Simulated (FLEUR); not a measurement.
# Magnetic state of GdS from several starts, part 3 of 3

Wanted: the moments of GdS and the energy of each order that was tried.

FLEUR MaX-R8.1; PBE with U = 6.7 eV, J = 0.7 eV on Gd f; all-electron FLAPW, Dirac cores, scalar-relativistic bands.

So far, largest spin moment in the muffin-tin sphere (μB): step 2 (order 1, typed as ferro +) 7.06; step 3 (start 2: antiferro q=(0,0,1/2) +-) 7.16; step 4 (start 3: antiferro q=(0,1/2,1/2) +-) 7.10.

## (5) Another try

An input with a fault is tried, to see how the program answers.

inp.xml

```
<?xml version="1.0" encoding="UTF-8" standalone="no"?>
<fleurInput fleurInputVersion="0.39">
   <comment>
      GdS
   </comment>
   <calculationSetup>
      <cutoffs Kmax="3.69" Gmax="11.1" GmaxXC="11.1" numbands="0"/>
      <scfLoop itmax="75" minDistance="0.0001" maxIterBroyd="15" imix="Anderson" alpha="0.05" precondParam="0.0" spinf="2.0" sdNocoIR="T"/>
      <coreElectrons ctail="T" frcor="F" kcrel="0" coretail_lmax="0"/>
      <xcFunctional name="pbe" relativisticCorrections="F"/>
      <magnetism jspins="2" fixed_moment="40.0"/>
      <soc l_soc="F" theta="0.0" phi="0.0" spav="F"/>
      <expertModes spex="0" secvar="F"/>
      <geometryOptimization l_f="F" forcealpha="1.0" forcemix="BFGS" epsdisp="0.00001" epsforce="0.00001"/>
      <ldaU l_linMix="F" mixParam="0.05" spinf="1.0"/>
   </calculationSetup>
   <cell>
      <bzIntegration valenceElectrons="24.0" mode="hist" fermiSmearingEnergy="0.00183747">
         <kPointListSelection listName="default-1"/>
         <xi:include xmlns:xi="http://www.w3.org/2001/XInclude" href="kpts.xml"> </xi:include>
      </bzIntegration>
      <xi:include xmlns:xi="http://www.w3.org/2001/XInclude" href="sym.xml"> </xi:include>
      <bulkLattice scale="1.0">
         <bravaisMatrix>
            <row-1>    0.0000000000000000     5.2829153233779733     5.2829153233779733</row-1>
            <row-2>    5.2829153233779733     0.0000000000000000     5.2829153233779733</row-2>
            <row-3>    5.2829153233779733     5.2829153233779733     0.0000000000000000</row-3>
         </bravaisMatrix>
      </bulkLattice>
   </cell>
   <atomSpecies>
      <species name="Gadolinium7.000" element="Gd" atomicNumber="64">
         <mtSphere radius="2.8" gridPoints="925" logIncrement="0.014"/>
         <atomicCutoffs lmax="10" lnonsphr="8"/>
         <electronConfig flipSpins="F">
            <coreConfig>(1s1/2) (2s1/2) (2p1/2) (2p3/2) (3s1/2) (3p1/2) (3p3/2) (4s1/2) (3d3/2) (3d5/2) (4p1/2) (4p3/2) (4d3/2) (4d5/2)</coreConfig>
            <valenceConfig>(5s1/2) (5p1/2) (5p3/2) (6s1/2) (4f5/2) (4f7/2) (5d3/2) (5d5/2)</valenceConfig>
            <stateOccupation state="(4f5/2)" spinUp="2.5" spinDown="0.5"/>
            <stateOccupation state="(4f7/2)" spinUp="4.0" spinDown="0.0"/>
            <stateOccupation state="(5d3/2)" spinUp="0.4" spinDown="0.0"/>
            <stateOccupation state="(5d5/2)" spinUp="0.6" spinDown="0.0"/>
         </electronConfig>
         <energyParameters s="6" p="6" d="5" f="4"/>
         <ldaU l="3" U="6.7" J="0.7" l_amf="F"/>
         <lo type="SCLO" l="0" n="5" eDeriv="0"/>
         <lo type="SCLO" l="1" n="5" eDeriv="0"/>
      </species>
      <species name="Sulfur (S)" element="S" atomicNumber="16">
         <mtSphere radius="2.03" gridPoints="671" logIncrement="0.017"/>
         <atomicCutoffs lmax="8" lnonsphr="6"/>
         <electronConfig flipSpins="F">
            <coreConfig>(1s1/2) (2s1/2) (2p1/2) (2p3/2)</coreConfig>
            <valenceConfig>(3s1/2) (3p1/2) (3p3/2)</valenceConfig>
            <stateOccupation state="(3p1/2)" spinUp="0.666667" spinDown="0.666667"/>
            <stateOccupation state="(3p3/2)" spinUp="1.333333" spinDown="1.333333"/>
         </electronConfig>
         <energyParameters s="3" p="3" d="3" f="4"/>
      </species>
   </atomSpecies>
   <atomGroups>
      <atomGroup species="Gadolinium7.000">
         <relPos label="                   1">.0000000000 .0000000000 .0000000000</relPos>
         <force calculate="T" relaxXYZ="TTT"/>
      </atomGroup>
      <atomGroup species="Sulfur (S)">
         <relPos label="                   2">1.000/2.000 1.000/2.000 1.000/2.000</relPos>
         <force calculate="T" relaxXYZ="TTT"/>
      </atomGroup>
   </atomGroups>
   <output dos="F" band="F" slice="F">
      <bandDOS minEnergy="-.5*Htr" maxEnergy="0.5*Htr" sigma="0.015" storeEVData="T"/>
      <plotting iplot="0" polar="F">
         <plot TwoD="T" vec1="  1.0  0.0  0.0" vec2="  0.0  1.0  0.0" vec3="  0.0  0.0  1.0" zero="  0.0  0.0  0.0" file="plot"/>
      </plotting>
      <moessbauerParams electricFieldGradient="F" isomerShift="F" coreHyperfine="F" valenceHyperfine="F"/>
   </output>
</fleurInput>
```

crystal.txt

```
GdS
&input film=F cartesian=F /
0.00000000000  2.79559839630  2.79559839630
2.79559839630  0.00000000000  2.79559839630
2.79559839630  2.79559839630  0.00000000000
1.8897261246
1.0 1.0 1.0

2
64 0.00000000000  0.00000000000  0.00000000000 : 7.000
16 0.50000000000  0.50000000000  0.50000000000

&kpt div1=6 div2=6 div3=6 gamma=T /
```

Launch:

```bash
> OMP_NUM_THREADS=1 inpgen -f crystal.txt > inpgen.log  # inp.xml is then edited as shown
> OMP_NUM_THREADS=1 mpirun -n 4 fleur_MPI > fleur.log
```

Log:

```text
[banner, memory and clock lines left out]
Welcome to FLEUR        (www.flapw.de)
      MaX-Release 8.1          (www.max-centre.eu)

 ========== k-point set info ==========
 Selected k-point list: default-1
 k-point list type: mesh
 6 x 6 x 6
 Number of k points: 16

 ------------Calculation Setup---------------------------
 Number of PE/node        :            4
 Number of OMP-threads    :            1
 k-points in parallel     :            4
 pe's per k-point         :            1
 No of k-point loops      :            4
 Eigenvalue solver        :       lapack
 Number of basis functions:          274
 Approximate size of matrices (H+S) per k-point:         0.001 GB
**************FLEUR-Error*****************
Error message: Not enough wavefunctions
Error occurred in subroutine: fermie
Error from PE:0/4
*****************************************

Memory (rank 0): 0.048 GB (peak 0.068 GB)
```

The job ended after 3.8 s (4 MPI ranks of Intel Xeon Platinum 8488C (Sapphire Rapids), shared host; peak memory 0.18 GiB).

The input passed the program's checks, and the first cycle failed.

The program's message: “Not enough wavefunctions”

The fault in the input: a fixed moment that the cell can't hold.

The target is far beyond the moments that this cell's electrons form.

## (6) The states side by side

Free energies are divided by the number of seeded atoms, so that cells of unlike size compare. Wavevectors q in the names are fractions of the primitive cell's reciprocal vectors.

Orders:

```
                     start        final state  typed order kept  energy over the lowest (meV a seeded atom)  largest sphere moment (μB)  net moment (μB a primitive cell)  mesh matched  CPU time (s)
                   ferro +      ferromagnetic               yes                                       27.99                       7.064                             7.081           yes          37.7
  antiferro q=(0,0,1/2) +-  antiferromagnetic               yes                                           0                       7.156                                 0           yes         159.1
antiferro q=(0,1/2,1/2) +-  antiferromagnetic               yes                                       17.66                       7.101                                 0           yes           181
```

## (7) Spin–orbit coupling, moments along [001]

Spin–orbit coupling ties the spins to the lattice and lets orbital moments form.

A new self-consistent run of the start antiferro q=(0,0,1/2) +-, with the moments along z. Here n_mmp_mat seeds f states of whole m by Hund's three rules. The k list default-1 (kpts.xml, not shown) is a Γ-centred 6×6×3 mesh.

inp.xml

```
<?xml version="1.0" encoding="UTF-8" standalone="no"?>
<fleurInput fleurInputVersion="0.39">
   <comment>
      GdS
   </comment>
   <calculationSetup>
      <cutoffs Kmax="3.69" Gmax="11.1" GmaxXC="11.1" numbands="128"/>
      <scfLoop itmax="130" minDistance="0.0001" maxIterBroyd="15" imix="Anderson" alpha="0.05" precondParam="0.0" spinf="2.0" sdNocoIR="T"/>
      <coreElectrons ctail="T" frcor="F" kcrel="0" coretail_lmax="0"/>
      <xcFunctional name="pbe" relativisticCorrections="F"/>
      <magnetism jspins="2"/>
      <soc l_soc="T" theta="0.0" phi="0.0" spav="F"/>
      <expertModes spex="0" secvar="F"/>
      <geometryOptimization l_f="F" forcealpha="1.0" forcemix="BFGS" epsdisp="0.00001" epsforce="0.00001"/>
      <ldaU l_linMix="F" mixParam="0.05" spinf="1.0"/>
   </calculationSetup>
   <cell>
      <bzIntegration valenceElectrons="48.0" mode="hist" fermiSmearingEnergy="0.00183747">
         <kPointListSelection listName="default-1"/>
         <xi:include xmlns:xi="http://www.w3.org/2001/XInclude" href="kpts.xml"> </xi:include>
      </bzIntegration>
      <xi:include xmlns:xi="http://www.w3.org/2001/XInclude" href="sym.xml"> </xi:include>
      <bulkLattice scale="1.0">
         <bravaisMatrix>
            <row-1>    0.0000000000000000     5.2829153233779733     5.2829153233779733</row-1>
            <row-2>    5.2829153233779733     0.0000000000000000     5.2829153233779733</row-2>
            <row-3>   10.5658306467559466    10.5658306467559466     0.0000000000000000</row-3>
         </bravaisMatrix>
      </bulkLattice>
   </cell>
   <atomSpecies>
      <species name="Gadolinium7.000" element="Gd" atomicNumber="64">
         <mtSphere radius="2.8" gridPoints="925" logIncrement="0.014"/>
         <atomicCutoffs lmax="10" lnonsphr="8"/>
         <electronConfig flipSpins="F">
            <coreConfig>(1s1/2) (2s1/2) (2p1/2) (2p3/2) (3s1/2) (3p1/2) (3p3/2) (4s1/2) (3d3/2) (3d5/2) (4p1/2) (4p3/2) (4d3/2) (4d5/2)</coreConfig>
            <valenceConfig>(5s1/2) (5p1/2) (5p3/2) (6s1/2) (4f5/2) (4f7/2) (5d3/2) (5d5/2)</valenceConfig>
            <stateOccupation state="(4f5/2)" spinUp="2.5" spinDown="0.5"/>
            <stateOccupation state="(4f7/2)" spinUp="4.0" spinDown="0.0"/>
            <stateOccupation state="(5d3/2)" spinUp="0.4" spinDown="0.0"/>
            <stateOccupation state="(5d5/2)" spinUp="0.6" spinDown="0.0"/>
         </electronConfig>
         <energyParameters s="6" p="6" d="5" f="4"/>
         <ldaU l="3" U="6.7" J="0.7" l_amf="F"/>
         <lo type="SCLO" l="0" n="5" eDeriv="0"/>
         <lo type="SCLO" l="1" n="5" eDeriv="0"/>
      </species>
      <species name="Gadolinium-7.000" element="Gd" atomicNumber="64">
         <mtSphere radius="2.8" gridPoints="925" logIncrement="0.014"/>
         <atomicCutoffs lmax="10" lnonsphr="8"/>
         <electronConfig flipSpins="F">
            <coreConfig>(1s1/2) (2s1/2) (2p1/2) (2p3/2) (3s1/2) (3p1/2) (3p3/2) (4s1/2) (3d3/2) (3d5/2) (4p1/2) (4p3/2) (4d3/2) (4d5/2)</coreConfig>
            <valenceConfig>(5s1/2) (5p1/2) (5p3/2) (6s1/2) (4f5/2) (4f7/2) (5d3/2) (5d5/2)</valenceConfig>
            <stateOccupation state="(4f5/2)" spinUp="0.5" spinDown="2.5"/>
            <stateOccupation state="(4f7/2)" spinUp="0.0" spinDown="4.0"/>
            <stateOccupation state="(5d3/2)" spinUp="0.0" spinDown="0.4"/>
            <stateOccupation state="(5d5/2)" spinUp="0.0" spinDown="0.6"/>
         </electronConfig>
         <energyParameters s="6" p="6" d="5" f="4"/>
         <ldaU l="3" U="6.7" J="0.7" l_amf="F"/>
         <lo type="SCLO" l="0" n="5" eDeriv="0"/>
         <lo type="SCLO" l="1" n="5" eDeriv="0"/>
      </species>
      <species name="Sulfur (S)" element="S" atomicNumber="16">
         <mtSphere radius="2.03" gridPoints="671" logIncrement="0.017"/>
         <atomicCutoffs lmax="8" lnonsphr="6"/>
         <electronConfig flipSpins="F">
            <coreConfig>(1s1/2) (2s1/2) (2p1/2) (2p3/2)</coreConfig>
            <valenceConfig>(3s1/2) (3p1/2) (3p3/2)</valenceConfig>
            <stateOccupation state="(3p1/2)" spinUp="0.666667" spinDown="0.666667"/>
            <stateOccupation state="(3p3/2)" spinUp="1.333333" spinDown="1.333333"/>
         </electronConfig>
         <energyParameters s="3" p="3" d="3" f="4"/>
      </species>
   </atomSpecies>
   <atomGroups>
      <atomGroup species="Gadolinium7.000">
         <relPos label="                   1">.0000000000 .0000000000 .0000000000</relPos>
         <force calculate="T" relaxXYZ="TTT"/>
      </atomGroup>
      <atomGroup species="Gadolinium-7.000">
         <relPos label="                   2">.0000000000 .0000000000 1.000/2.000</relPos>
         <force calculate="T" relaxXYZ="TTT"/>
      </atomGroup>
      <atomGroup species="Sulfur (S)">
         <relPos label="                   3">1.000/2.000 1.000/2.000 1.000/4.000</relPos>
         <relPos label="                   4">1.000/2.000 1.000/2.000 -1.000/4.000</relPos>
         <force calculate="T" relaxXYZ="TTT"/>
      </atomGroup>
   </atomGroups>
   <output dos="F" band="F" slice="F">
      <bandDOS minEnergy="-.5*Htr" maxEnergy="0.5*Htr" sigma="0.015" storeEVData="T"/>
      <plotting iplot="0" polar="F">
         <plot TwoD="T" vec1="  1.0  0.0  0.0" vec2="  0.0  1.0  0.0" vec3="  0.0  0.0  1.0" zero="  0.0  0.0  0.0" file="plot"/>
      </plotting>
      <moessbauerParams electricFieldGradient="F" isomerShift="F" coreHyperfine="F" valenceHyperfine="F"/>
   </output>
</fleurInput>
```

crystal.txt

```
GdS
&input film=F cartesian=F /
0.00000000000  2.79559839630  2.79559839630
2.79559839630  0.00000000000  2.79559839630
5.59119679260  5.59119679260  0.00000000000
1.8897261246
1.0 1.0 1.0

4
64 0.00000000000  0.00000000000  0.00000000000 : 7.000
64 0.00000000000  0.00000000000  0.50000000000 : -7.000
16 0.50000000000  0.50000000000  0.25000000000
16 0.50000000000  0.50000000000  0.75000000000

&soc 0.0000000 0.0000000 /
&kpt div1=6 div2=6 div3=3 gamma=T /
```

Log:

```text
[banner, memory and clock lines left out]
Welcome to FLEUR        (www.flapw.de)
      MaX-Release 8.1          (www.max-centre.eu)

 ========== k-point set info ==========
 Selected k-point list: default-1
 k-point list type: mesh
 6 x 6 x 3
 Number of k points: 56

 [... set-up left out ...]
 Iteration:     1   Distance:      23.42277190 me/bohr^3
 Iteration:     2   Distance:      22.39603382 me/bohr^3
 Iteration:     3   Distance:       7.26406778 me/bohr^3
 Iteration:     4   Distance:       3.96578498 me/bohr^3
 Iteration:     5   Distance:       1.43781870 me/bohr^3
 Iteration:     6   Distance:       0.25877389 me/bohr^3
 Iteration:     7   Distance:       0.22174346 me/bohr^3
 Iteration:     8   Distance:       0.07384329 me/bohr^3
 Iteration:     9   Distance:       0.02355538 me/bohr^3
 Iteration:    10   Distance:       0.01434102 me/bohr^3
 Iteration:    11   Distance:       0.00248676 me/bohr^3
 Iteration:    12   Distance:       0.00238528 me/bohr^3
 Iteration:    13   Distance:       0.00053215 me/bohr^3
 Iteration:    14   Distance:       0.00038723 me/bohr^3
 Iteration:    15   Distance:       0.00032998 me/bohr^3
 Iteration:    16   Distance:       0.00032078 me/bohr^3
 Iteration:    17   Distance:       0.00023118 me/bohr^3
 Iteration:    18   Distance:       0.00006623 me/bohr^3

 ********************************************************************
 Run finished successfully
 Stop message:
   all done
 ********************************************************************

--- out.xml (last complete iteration) ---
<iteration numberForCurrentRun="   18" overallNumber="   18">
         [... left out ...]
         <bandgap value="0.0000064669" units="eV"/>
         <sumValenceSingleParticleEnergies value="-6.9677303715" units="Htr"/>
         <FermiEnergy value="0.3840638428" units="Htr"/>
         [... left out ...]
         <magneticMomentsInMTSpheres units="muBohr">
            <globalMagMoment atomType="1" vec="0.00000   0.00000   7.14566"/>
            <globalMagMoment atomType="2" vec="0.00000   0.00000  -7.14566"/>
            <globalMagMoment atomType="3" vec="0.00000   0.00000   0.00000"/>
         </magneticMomentsInMTSpheres>
         <orbitalMomentsInMTSpheres units="muBohr">
            <globalMagMoment atomType="1" vec="-0.00104  -0.00104  -0.00918"/>
            <globalMagMoment atomType="2" vec="0.00104   0.00104   0.00918"/>
            <globalMagMoment atomType="3" vec="0.00000   0.00000   0.00000"/>
         </orbitalMomentsInMTSpheres>
         [... left out ...]
         <totalEnergy value="   -23359.8220074652" units="Htr">
            <sumOfEigenvalues value="   -14325.5196211178">
               <coreElectrons value="-14318.5518907463"/>
               <valenceElectrons value="-6.9677303715"/>
            </sumOfEigenvalues>
         [... left out ...]
            <freeEnergy value="-23359.8222217631"/>
            <extrapolationTo0K value="-23359.8221146141"/>
         </totalEnergy>
         [... left out ...]
         <ldaUDensityMatrixConvergence>
            <distance spin="1" distance="0.000001"/>
            <distance spin="2" distance="0.000001"/>
         </ldaUDensityMatrixConvergence>
         <densityConvergence units="me/bohr^3">
            <chargeDensity spin="1" distance="0.0000581963"/>
            <chargeDensity spin="2" distance="0.0000267575"/>
            <overallChargeDensity distance="0.0000662347"/>
            <spinDensity distance="0.0000617941"/>
         </densityConvergence>
      </iteration>
```

The job ended after 3.4 min (4 MPI ranks; peak memory 0.83 GiB).

Spin moment in the muffin-tin sphere by atom:

```
atom  spin moment in the muffin-tin sphere (μB)
 Gd1                                       7.15
 Gd2                                      -7.15
  S3                                       0.00
  S4                                       0.00
```

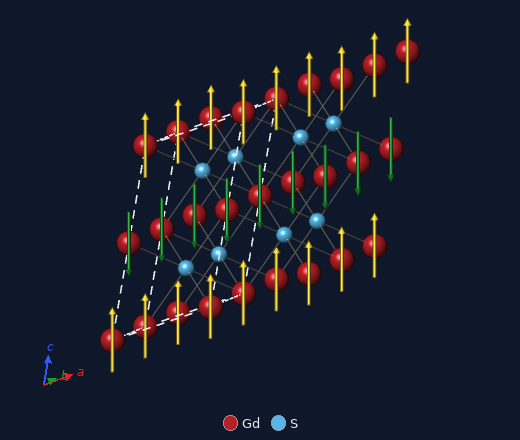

Spin moment in the muffin-tin sphere as arrows, the longest 7.15 μB. Up and down stand for the sign. Arrows give size and sign along the axis of quantisation, drawn up and down the page. The two directions have two colours. Bonds to atoms that aren't drawn are left out. 2×2×1 cells are drawn. Some periodic images of atoms are drawn too.

This step gave:

```
free energy                                                       : -635653.1451 eV
program's band gap on this mesh (in a metal only a level spacing) : 6.47e-6 eV
magnetization                                                     : 0 μB
final state                                                       : antiferromagnetic
orbital moment along the spin                                     : -0.00918 μB
```

Orbital moment in the sphere, along the spin axis by atom:

```
atom  orbital moment in the sphere, along the spin axis (μB)
 Gd1                                                 -0.0092
 Gd2                                                  0.0092
  S3                                                  0.0000
  S4                                                  0.0000
```

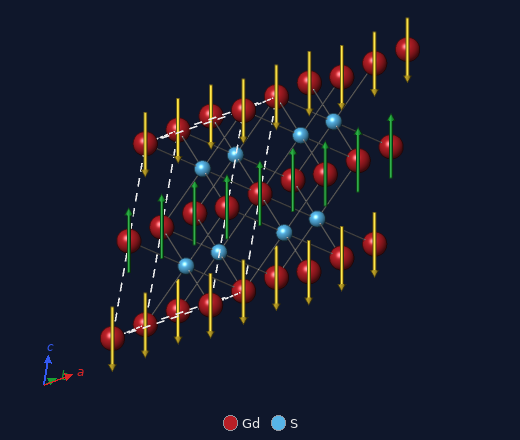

Orbital moment in the sphere, along the spin axis as arrows, the longest 0.00918 μB. Up and down stand for the sign. Arrows give size and sign along the axis of quantisation, drawn up and down the page. The two directions have two colours. Bonds to atoms that aren't drawn are left out. 2×2×1 cells are drawn. Some periodic images of atoms are drawn too.

## (8) Results

- lowest state found: antiferromagnetic (typed antiferro q=(0,0,1/2) +-)
- largest site spin moment: 7.16 μB
- next finished state: antiferromagnetic, 17.7 meV a seeded atom higher
- orbital moment on the atom of largest spin, along its spin (spin–orbit run): -0.00918 μB
- spin plus orbital moment: Gd 7.14 μB

The lowest state found is antiferromagnetic, reached from the start antiferro q=(0,0,1/2) +-, with moments up to 7.16 μB. The next finished state costs 18 meV a seeded atom. The shell is near half filling, where Hund's rules give no orbital moment. This is the lowest of 3 finished starts, no proof of the ground state. The f shell is half filled, so the spin-only picture is fair.

[Logs and program files are shortened in this print: banners, set-up blocks, solver, clock and traceback lines can be left out without a mark of their own.]

[Logs are printed without paths, hosts, clocks, repeated set-up lines and the standing remarks that a program may print on its own settings, such as how far it seeks lower states.]

[Hosts, paths, dates, database ids (printed as entryN), source tags and the programs' standing remarks are cut or masked in the printed files.]

[Where a cell is said to come from a database of computed structures, the database is the Materials Project.]
